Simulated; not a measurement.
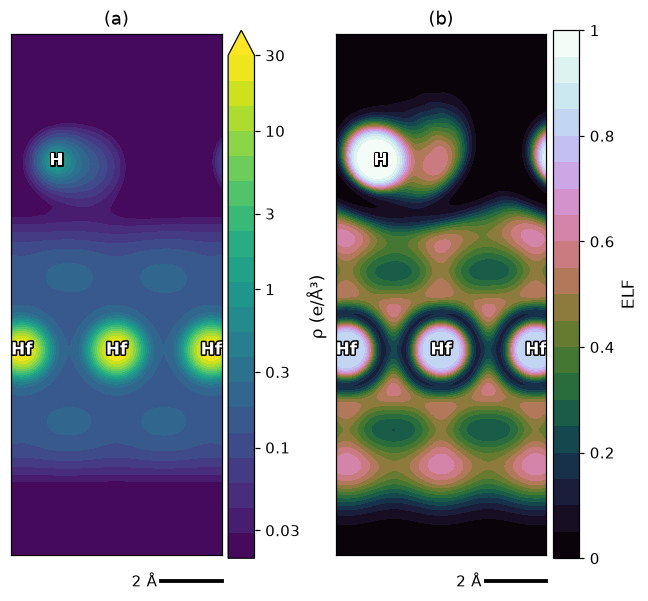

Hf₁₂HI (slab). (a) valence pseudo-density; (b) ELF on the (010) plane of the calculation cell, a cut from vacuum to vacuum.

Not relaxed (largest force 1.0 eV/Å).

Theory: Kohn-Sham DFT of a periodic cell, PBE, built-in PAW.

Question: What do the fields say about this system?

Answer: Atoms in the plane: Hf and H.
Hf–Hf (3.13 Å): ρ is about 0.18 e/Å³ halfway; the ELF is about 0.20 at the midpoint; no shared electron pair shows on this line.
The density dies away to nearly zero in the vacuum.
The features right at Hf lie inside the PAW spheres, where the map follows smoothed inner orbitals and isn't to be read closely.

Question: Does the calculation make it a metal, or give it a gap?

Answer: It is metallic or semimetallic at this level of theory: no gap opens.

The PBE single point behind this (14 atoms in its input) needed 2 min of wall time on 4 threads of Arm Neoverse V1, with a peak memory of 4 GiB. The host was shared, so the time is rough. The program was a development build.
